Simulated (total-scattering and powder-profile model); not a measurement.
# Distances between atoms in VO₂: the function G(r)

VO₂, tetragonal, space group P4₂/mnm (No. 136), a = 4.530 Å and c = 2.869 Å. The reduced pair distribution function G(r) below was computed from this structure for X-rays, with data up to Q = 20 Å⁻¹.

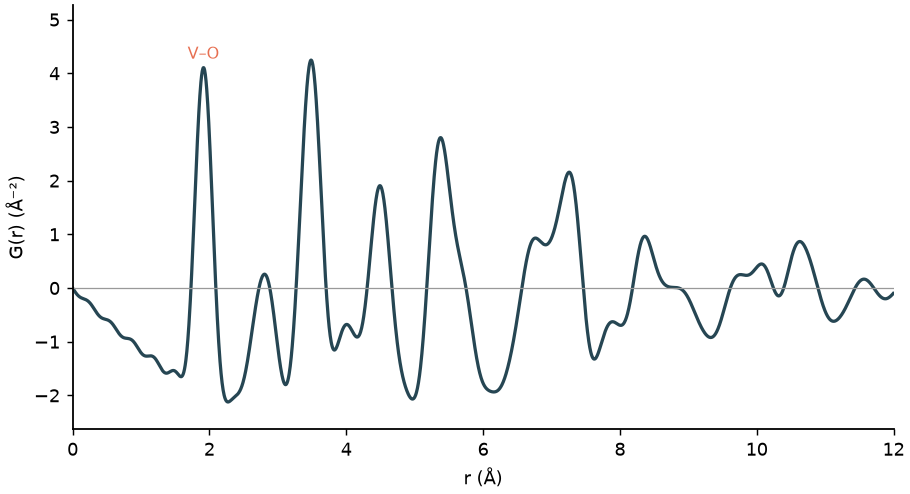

The first peak, at 1.91 Å, comes from V–O pairs: in the structure V has six O neighbours at 1.90 to 1.95 Å. Next come O–O pairs at 2.50 Å. With X-rays a pair counts by the product of its electrons: V–V weighs 8.3 times as much as O–O. The crystal is a sphere 16 Å across. Pairs farther apart than that don't exist, so G(r) dies out towards it.
